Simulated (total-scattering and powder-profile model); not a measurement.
# Rb₂GeF₆: the same powder, randomly packed and textured

Rb₂GeF₆ in the trigonal space group P3̄m1, a = 5.820 Å and c = 4.790 Å. The lines were simulated for Cu Kα₁ and Kα₂ radiation, once for crystallites that point in all directions alike and once for a sample with a preferred orientation. Lines that stand closer than their width are drawn as one, and each pattern is scaled to its own strongest.

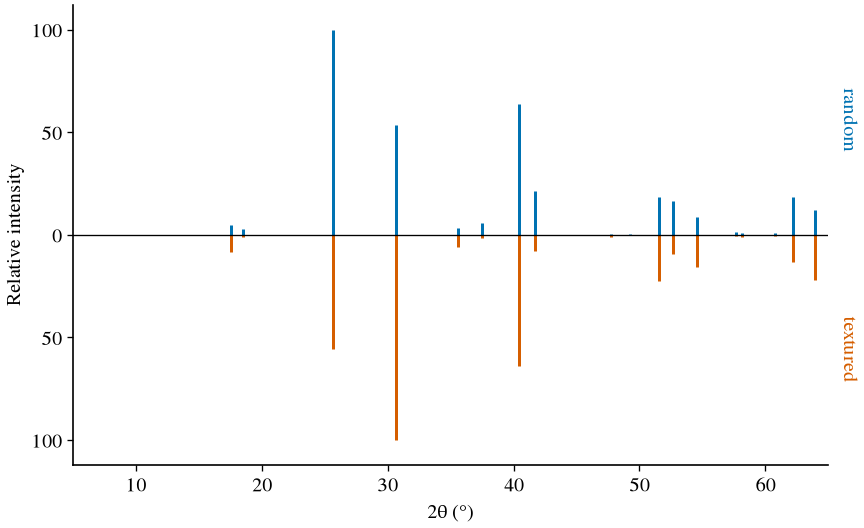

(110) at 30.7° changes most, from 53 % to 100 % of the strongest peak. The texture follows the March–Dollase function with parameter 1.5, over 1: crystallites lie mostly with (001) planes standing on the sample's surface, as needles do, and reflections of planes near to (001) lose. All lines stay in place. Only the intensities mislead, for instance when they are used to find atomic positions or phase fractions.
